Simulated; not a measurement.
# Charge state 0 of V_Al in AlH3 (Fd-3m), part 2 of 2

How does the lattice of AlH3 (Fd-3m) respond to V_Al at charge 0, and which states lie at the filling edge? The model is a cell of 64 host atoms with 1 Al taken out.

Plane-wave PAW DFT, PBEsol; relaxation and single points of a defect supercell.

So far: The starting structure; Relaxation, PBEsol.

## (2) Relaxation, PBEsol (continued)

Level of this step: plane-wave PAW DFT, PBEsol; relaxation of all atoms of a defect supercell.

Step by step:

| step | energy less that of the first step (eV) | largest force component (eV/Å) |
| --- | --- | --- |
| 1 | 0.0000 | 1.0503 |
| 2 | -0.7645 | 0.3543 |
| 3 | -0.9437 | 0.2473 |
| 4 | -1.0371 | 0.3095 |
| 5 | -1.3089 | 0.5873 |
| 6 | -1.7530 | 0.5058 |
| 7 | -0.9992 | 6.3499 |
| 8 | -1.9008 | 0.2405 |
| 9 | -1.9449 | 0.0350 |
| 10 | -1.9341 | 0.0735 |
| 11 | -1.9471 | 0.0685 |
| 12 | -1.9513 | 0.0066 |

Relaxation steps 7, 10 were tried and not accepted.

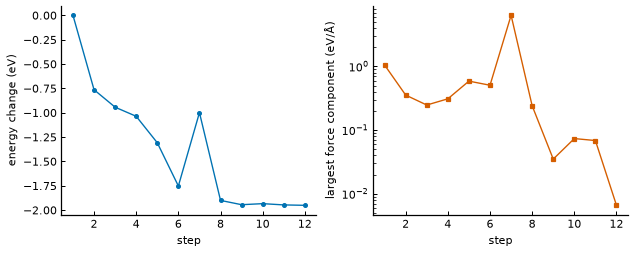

Energy and largest force along the relaxation.

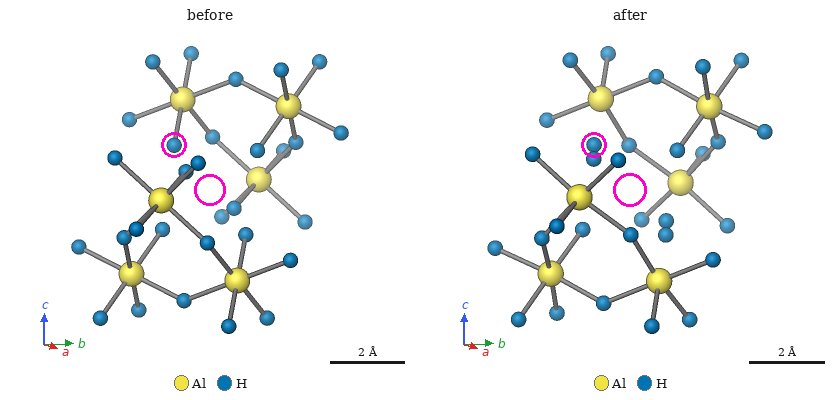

Before and after: the atoms that start within 5 Å of the centre. H26, which moves most, is ringed if it is among them. A ring with no atom in it marks the empty centre.

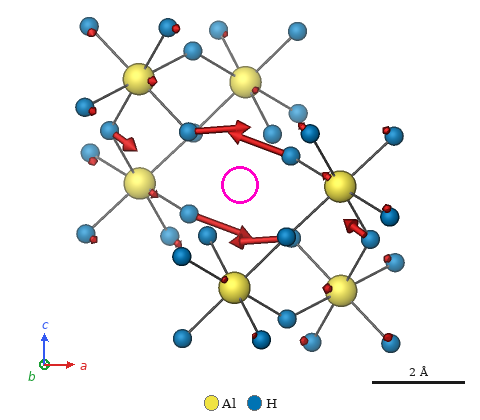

Displacements in the relaxation from the typed sites near the centre, exaggerated; the longest in the cell stands for 0.79 Å. A ring marks the centre wherever it is empty.

The atoms that moved most (Å, from the sites as typed, ahead of the random displacement):

| atom | dx | dy | dz | length |
| --- | --- | --- | --- | --- |
| H26 | 0.740 | -0.258 | 0.070 | 0.787 |
| H42 | -0.740 | -0.067 | 0.258 | 0.787 |
| H19 | 0.740 | 0.067 | -0.257 | 0.786 |
| H50 | -0.739 | 0.255 | -0.067 | 0.785 |
| H33 | 0.312 | -0.215 | -0.215 | 0.436 |
| H58 | -0.301 | 0.208 | 0.208 | 0.421 |
| Al5 | 0.113 | -0.016 | -0.081 | 0.140 |
| Al10 | -0.113 | 0.080 | 0.017 | 0.140 |

The largest force component ends at 0.0066 eV/Å, within the tolerance of 0.02 eV/Å. The energy fell by 1.95 eV, counted from the randomly displaced start.

The atoms nearest to the centre after the run:

```csv
atom,distance (Å)
H50,1.545
H19,1.546
H42,1.550
H26,1.551
H62,1.687
H39,1.690
H33,2.893
H58,2.908
```

Among the atoms that came to bonding distance: H19–H50 0.88 Å (from 2.36); H26–H42 0.88 Å (from 2.36).

## (3) Single point on the relaxed structure

Defect states can disperse in a cell of this size, so the energy is taken again at a 2×2×2 shifted mesh, on the relaxed structure. This run also reports how far each state near the gap is spread, and the spin density at the nuclei.

The sampling is now a 2×2×2 shifted mesh.

Input file q0_M3.point/input.yaml:

```yaml
crystal:
  checkpoint: "../q0_M3.relax.run"
  host: checkpoint
basis:
  ecutwfc: 420
  xc_grid: 2
hamiltonian:
  xc: pbesol
kpoints:
  mp_grid: { grid: [2, 2, 2], shift: [0.5, 0.5, 0.5] }
magnetization:
  spin_polarized: true
  initial_magnetization: 3
  spin_locking: { lock_magnetization: hard }
scf:
  occupations: { method: fermi_dirac, width: 0.01 }
  max_iter: 60
output:
  forces: true
  eigenvalues: true
  charged_corrections:
    epsilon: 3.61
    static_epsilon: 7.73
    defect_position: [0.625, 0.375, 0.375]
  eigenstates: { localisation: true }
  populations: true
  efg: {}
checkpoint:
  read: "../q0_M3.relax.run"
  write: "../q0_M3.point.run"
  compress: false
  write_wavefunctions: false
  write_every: 100000
```

Command:

```
> dft run input.yaml --threads 4 --pin off --max-ram 7536MiB --backend cpu --events-out ev --progress --plain --runs-dir out
```

Numbers of over 12 decimals in the logs are rounded to 6 here.

Log:

```text
[...]
crystal.checkpoint: the structure is that of <dir>, a `relax` run, at its step 12: its result, under pbesol at a charge of 0 e; 63 atoms read, 0 with a starting moment; crystal.structure_sha256 for this input is
[...]
Crystal: 63 atoms, lattice volume = 734.122 Å³
Basis set: ecut = 420 eV, 14363 PW (Γ), exchange–correlation on 128×128×128 points (8 copies of the dense FFT grid, shifted against one another)
Bands: 111, of which v1, the nominal top of the filled ones, is band 47 counted from 1 (46 counted from 0)
Symmetry: 1 space group operations
[...]
k-points: 4 of 8 (time reversal used)
[...]
Stability of the state it starts from, as read at its close in the collinear treatment: not read negative (Ritz values of 1 − χ₀K, real part plus size of imaginary part, from 0.86 to 1.2, by its mixing steps under no symmetry); [...]
Starting moments: Σ|m| = 3 μB on 63 of 63 sites; this step starts from the density that it was given
[...]
iter 1 solved again at ethr=2.16e-5 eV; its pass at ethr=3.10e-3 eV (dr2=2.01e-2 eV) is discarded
[...]
SCF iter   8: F=-8612.501411 eV  HF=-8612.501411 eV  |F-HF|=7.40e-9  |Δ(HF+E_count)|=   1.86e-7  Δρ=3.62e-7 (↑3.01e-7 ↓3.62e-7)  dr2=5.04e-9  dr2_m=1.60e-10  M=3.000 μB ∫|m|=3.018 μB  ethr=1.08e-10  ⟨swp⟩=5.1  Hψ=2354  notcnv=0
SCF 1 converged in 8 iterations: F = -8612.501411 eV  dr2 = 5.04e-9
[...]
SCF converged after 8 iterations
[...]
Magnetization: 3.0000 μB (48.0000 up, 45.0000 down)
Absolute magnetization: 3.0194 μB (∫|ρ↑−ρ↓|, with the PAW one-centre terms)
[...]
Per-site moments (μB) at R_I (Å): [(0.00346838, 0.707291), (0.00346742, 0.707093), (0.0025111, 0.708305), [... 60 left out ...]
Free energy (F): -8612.501411 eV
[...]
Internal energy: -8612.501410 eV  (E = F + TS)
E sigma→0 (E₀):  -8612.501411 eV
Entropy (-TS):   -0.000000 eV (-0.000 meV/atom)
Fermi energy:    0.470721 (↑ 2.097798, ↓ -0.649690) eV
[...]
--- Forces (eV/Å), atoms counted from 1 ---
  atom   1  Al     0.00097592     0.00201931    -0.00247309
  atom   2  Al     0.00230942    -0.00220675     0.00413172
  [... 2 atoms left out ...]
  atom   5  Al    -0.02932847     0.03279684     0.04139503
  [... 4 atoms left out ...]
  atom  10  Al     0.02960543    -0.03909489    -0.03355017
  [... 8 atoms left out ...]
  atom  19  H      0.09947754    -0.05819436    -0.04258428
  [... 6 atoms left out ...]
  atom  26  H      0.09914231    -0.04198801    -0.05867859
  [... 6 atoms left out ...]
  atom  33  H      0.00076564     0.00795210     0.01181531
  [... 5 atoms left out ...]
  atom  39  H      0.00009262     0.01482484     0.01686817
  [... 2 atoms left out ...]
  atom  42  H     -0.09817577     0.05830654     0.04126446
  [... 7 atoms left out ...]
  atom  50  H     -0.10064115     0.04379553     0.05824758
  [... 7 atoms left out ...]
  atom  58  H     -0.00187422    -0.00885026    -0.01031678
  [... 3 atoms left out ...]
  atom  62  H      0.00110722    -0.02078543    -0.01906886
  [... 1 atom left out ...]
  max |Σ_I F_I| component: 1.07e-5 eV/Å
--- PAW observables at the nuclei: V_zz in 10²¹ V/m², potentials from the cell's mean, atoms counted from 1 ---
  [... 8 lines on atoms farther from the defect left out ...]
  atom   5  Al V_zz =    +1.492309   η = 0.2401   by run symmetry: allowed
            electrostatic potential = -1221.048892 V   contact ρ = 10041.581187 e/Å³   contact ρ_s (e/Å³): all electrons +1.979128, valence +1.997223
  [... 8 lines on atoms farther from the defect left out ...]
  atom  10  Al V_zz =    +1.483151   η = 0.2359   by run symmetry: allowed
[...]
atom  19  H  V_zz =    +1.631979   η = 0.0045   by run symmetry: allowed
[...]
atom  26  H  V_zz =    +1.637203   η = 0.0043   by run symmetry: allowed
[...]
atom  33  H  V_zz =    +1.306813   η = 0.1373   by run symmetry: allowed
[...]
atom  39  H  V_zz =    +0.787245   η = 0.0057   by run symmetry: allowed
[...]
atom  42  H  V_zz =    +1.634784   η = 0.0044   by run symmetry: allowed
[...]
atom  50  H  V_zz =    +1.631126   η = 0.0046   by run symmetry: allowed
[...]
atom  58  H  V_zz =    +1.305350   η = 0.1391   by run symmetry: allowed
[...]
atom  62  H  V_zz =    +0.784579   η = 0.0055   by run symmetry: allowed
[...]
--- Band table (eV; the first three rows and the last of 8) ---
[...]
[... further k-points left out ...]
--- Löwdin populations: 63 sites ---
  site symbol       q [e]    m [muB]
     0     Al      2.3178     0.0262
     1     Al      2.3179     0.0262
  [... 2 atoms left out ...]
     4     Al      2.4000     0.2737
  [... 4 atoms left out ...]
     9     Al      2.4010     0.2758
  [... 8 atoms left out ...]
    18      H      1.0123     0.1056
  [... 6 atoms left out ...]
    25      H      1.0125     0.1046
  [... 6 atoms left out ...]
    32      H      1.1971     0.0235
  [... 5 atoms left out ...]
    38      H      1.1138     0.2015
  [... 2 atoms left out ...]
    41      H      1.0120     0.1046
  [... 7 atoms left out ...]
    49      H      1.0121     0.1044
  [... 7 atoms left out ...]
    57      H      1.1971     0.0240
  [... 3 atoms left out ...]
    61      H      1.1130     0.2030
  [... 1 atom left out ...]
  spilling = 0.013719 (of n_electrons = 93.000000)
```

It took 45 s on 4 threads of Arm Neoverse V1, shared host; peak memory 2 GiB.

Reading the cycles: dr2 is the Hartree energy of the density residual (eV), the measure of convergence; HF is the Harris–Foulkes estimate of the energy, which meets the free energy F at convergence.

Under PBEsol at a 2×2×2 shifted mesh the largest force component on this structure is 0.10 eV/Å, so it isn't at rest in these settings.

States next to the filling edge at the first k-point, on the run's own zero (eigenstates.tsv). The participation number counts the atoms that a state is spread over, of 63; bands count from 0.

| spin | band | energy (eV) | occupation | participation | largest share on | share |
| --- | --- | --- | --- | --- | --- | --- |
| down | 39 | -1.951 | 1.00 | 31.5 | H34 | 0.07 |
| down | 40 | -1.420 | 1.00 | 34.9 | H22 | 0.05 |
| down | 41 | -1.403 | 1.00 | 31.8 | H21 | 0.05 |
| down | 42 | -1.196 | 1.00 | 30.2 | H36 | 0.07 |
| down | 43 | -1.071 | 1.00 | 33.4 | H18 | 0.05 |
| down | 44 | -0.875 | 1.00 | 13.4 | H39 | 0.18 |
| down | 45 | -0.403 | 0.00 | 11.2 | H62 | 0.20 |
| down | 46 | 2.088 | 0.00 | 24.5 | H50 | 0.09 |
| down | 47 | 2.116 | 0.00 | 27.8 | H42 | 0.07 |
| down | 48 | 3.020 | 0.00 | 42.8 | Al6 | 0.05 |
| down | 49 | 3.033 | 0.00 | 49.3 | Al3 | 0.06 |
| up | 42 | -1.349 | 1.00 | 30.2 | H62 | 0.09 |
| up | 43 | -1.189 | 1.00 | 28.9 | H62 | 0.08 |
| up | 44 | -1.144 | 1.00 | 33.1 | H18 | 0.05 |
| up | 45 | -0.801 | 1.00 | 17.6 | H39 | 0.14 |
| up | 46 | 1.326 | 1.00 | 20.4 | H50 | 0.10 |
| up | 47 | 1.385 | 1.00 | 23.0 | H42 | 0.08 |
| up | 48 | 2.739 | 0.00 | 36.0 | Al6 | 0.05 |
| up | 49 | 2.922 | 0.00 | 52.4 | Al1 | 0.04 |
| up | 50 | 3.143 | 0.00 | 44.4 | Al3 | 0.06 |
| up | 51 | 3.214 | 0.00 | 45.3 | Al4 | 0.04 |
| up | 52 | 3.256 | 0.00 | 44.8 | Al2 | 0.05 |

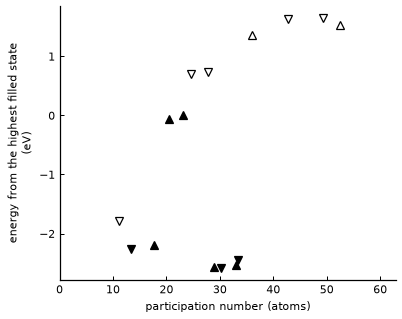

States next to the filling edge at the first k-point: energy against spread. Filled marks are occupied, open marks empty; triangles up and down are the spins.

Under PBEsol at the first k-point of a 2×2×2 shifted mesh, the highest filled state is spin up, spread over 23 of 63 atoms, and the lowest empty one, 1.79 eV below it, is spin down, spread over 11 of 63 atoms.

Löwdin populations of the atoms near the centre, and their excess over far atoms of the same element, which can also hold differences between inequivalent host sites (the log counts sites from 0):

```csv
atom,distance from the centre (Å),electrons,excess
H50,1.54,1.012,-0.184
H19,1.55,1.012,-0.184
H42,1.55,1.012,-0.185
H26,1.55,1.012,-0.184
H62,1.69,1.113,-0.084
H39,1.69,1.114,-0.083
H33,2.89,1.197,0.001
H58,2.91,1.197,0.001
```

The largest moments in the atoms' spheres: H62 0.14, H39 0.14, H38 0.03, H63 0.03, H54 0.03, H46 0.03 μB.

Isotropic hyperfine couplings from the contact spin densities (Fermi contact term with core polarisation, no dipolar part), the largest:

```
atom  isotope  distance from the centre (Å)  contact spin density (e/Å³)  A (MHz)
 H62       1H                          1.69                        0.532    117.5
 H39       1H                          1.69                        0.528    116.7
Al10     27Al                          3.10                         2.01    115.4
 Al6     27Al                          3.10                         1.99    114.8
 Al8     27Al                          3.10                         1.99    114.7
 Al5     27Al                          3.10                         1.98    114.0
 H19       1H                          1.55                        0.195     43.1
 H26       1H                          1.55                        0.193     42.5
 H42       1H                          1.55                        0.192     42.5
 H50       1H                          1.54                        0.192     42.4
```

## (4) What came out

```json
{"charge": "0", "total moment": "3.00 μB, locked in the input", "energy over the lowest state of this charge, uncorrected": "2.92 eV", "energy gained in the first finished relaxation of this state as set up": "1.95 eV, from the randomly displaced start", "largest displacement from the ideal sites": "0.79 Å", "atoms nearest to the centre": "H 1.54, H 1.55, H 1.55, H 1.55, H 1.69, H 1.69 Å", "highest filled state at the first k-point": "spin up, spread over 23 of 63 atoms", "lowest empty state at the first k-point": "1.79 eV below it, spin down, spread over 11 of 63 atoms", "largest contact hyperfine coupling": "118 MHz (1H, H62)"}
```

At charge 0 the cell relaxes by 1.95 eV from its start (a figure that depends in part on that start) in its first finished relaxation; after the last one (PBEsol) atoms stand up to 0.79 Å from the ideal sites; at the first k-point the highest filled state is spread over 23 of 63 atoms and the lowest empty one lies 1.79 eV below it. Another run of this charge, with another spin or start, lies 2.92 eV lower under PBEsol at a 2×2×2 shifted mesh, so this is not the ground state. The energy fell by 1.951 eV from the randomly displaced start; against the sites as typed, H26 ends farthest off, by 0.79 Å. Limits: PBEsol makes the gap too small and tends to spread out bound carriers; force components of up to 0.10 eV/Å remain in a run at the final settings.

[Logs are printed without paths, hosts, clocks, repeated set-up lines and the standing remarks that a program may print on its own settings, such as how far it seeks lower states.]

[Hosts, paths, dates, database ids (printed as entryN), source tags and the programs' standing remarks are cut or masked in the printed files.]

[A defect's name tells the site on which it was built; relaxed atoms can leave that site.]

[For some hosts the program warned that the k-mesh of the response run may be too coarse for force constants and the static dielectric constant; such warnings are not shown here.]
